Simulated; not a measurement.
# Neighbours in ZnCu₂SnSe₄, shell by shell

ZnCu₂SnSe₄ in the tetragonal space group I4̄; a = 5.660 Å and c = 11.313 Å. This is the relaxed structure, by PBEsol.

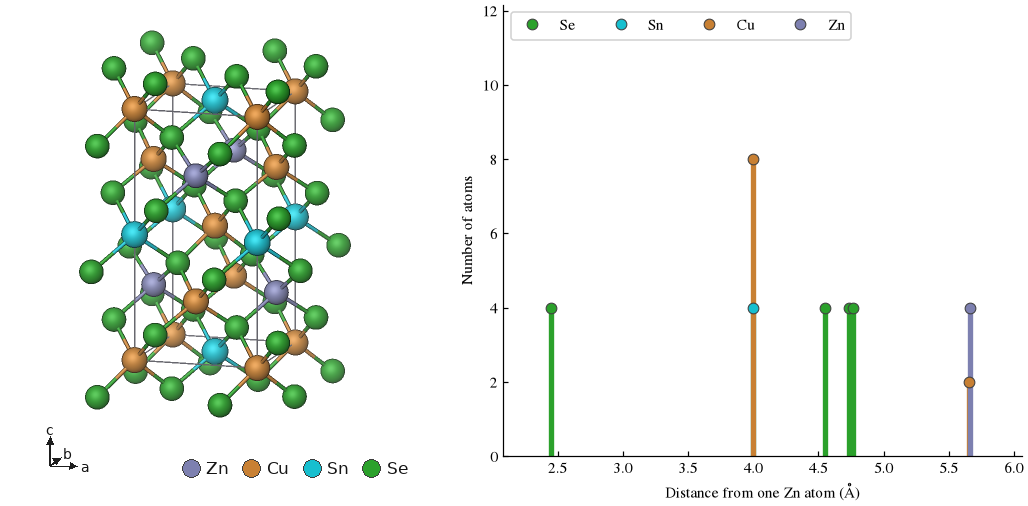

Counting outward from one Zn, the atoms come in shells: 4 Se at 2.45 Å, 4 Sn at 4.00 Å, 8 Cu at 4.00 Å and 4 Se at 4.55 Å. These are the distances at which a pair distribution function of the crystal peaks. The nearest other Zn atoms lie 5.66 Å away, 2.31 times as far as the first shell.

```
distance (Å)  element  atoms
       2.450       Se      4
       4.001       Sn      4
       4.001       Cu      8
       4.548       Se      4
       4.734       Se      4
       4.766       Se      4
       5.656       Cu      2
       5.660       Zn      4
```

Measured cost: 9.6 s on 1 × NVIDIA GB200 (shared by up to 2 runs) with 16 threads of Arm Neoverse V2, shared host (cell relaxation, PBEsol, ZnCu2SnSe4, 8 atoms, k-mesh 10×10×10, cutoff 420 eV).
